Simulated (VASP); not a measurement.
# Electron bands of ZnS under strain

ZnS, cubic, space group F4̄3m (No. 216), a = 5.404 Å. Calculated in VASP with the PBEsol functional (10 × 10 × 10 k-points). Changes of the cell edges count from the unstrained cell. Each panel has its zero at its own valence-band top.

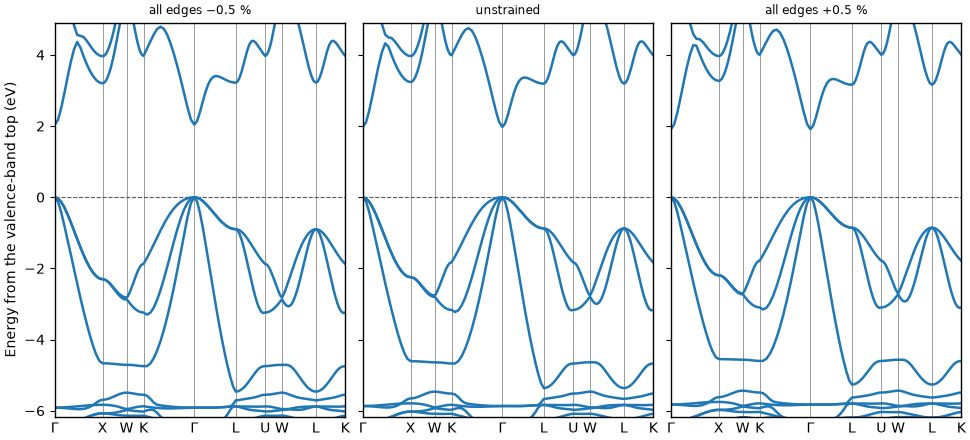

| cell | gap on the path (eV) | smallest vertical gap (eV) | valence top | conduction bottom |
| --- | --- | --- | --- | --- |
| all edges −0.5 % | 2.04 | 2.04 | Γ | Γ |
| unstrained | 1.98 | 1.98 | Γ | Γ |
| all edges +0.5 % | 1.91 | 1.91 | Γ | Γ |

The gap on this path is largest at all edges −0.5 %, 2.04 eV, and smallest at all edges +0.5 %, 1.91 eV. PBEsol as a rule gives too small a gap, so the measured one is probably larger.

Wall times of the underlying runs (VASP, SCF and bands, PBEsol, ZnS, 2 atoms, k-mesh 10×10×10, cutoff 400 eV): 3 runs, 24 to 25 s each, on 4 MPI ranks of Intel Xeon Platinum 8259CL at 2.50GHz (Skylake/Cascade Lake), shared host.
